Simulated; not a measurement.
# Atomic motion in the optical modes of Ag

Ag in the hexagonal space group P6₃/mmc, a = 2.816 Å and c = 9.322 Å. The arrows show how the atoms move in three of the vibrations at the zone centre; half a period later all arrows turn round. Modes computed with LDA by linear response (a plane-wave cutoff of 1170 eV and 15 × 15 × 4 k-points).

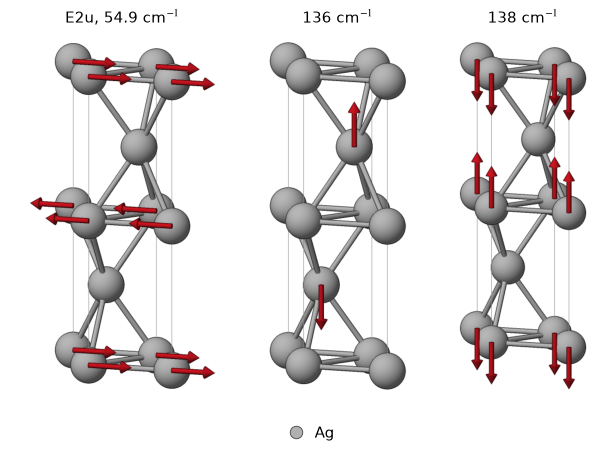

The E2u mode at 54.9 cm⁻¹ is twofold, so the motion can also point elsewhere. The mode at 136 cm⁻¹. The mode at 138 cm⁻¹.

This is not the usual form of Ag, which has the space group Fm3̄m.

The run (DFPT phonons, LDA, Ag, 4 atoms, k-mesh 15×15×4, cutoff 1170.1 eV) took 6.4 min on 4 threads of Arm Neoverse V1, shared host.
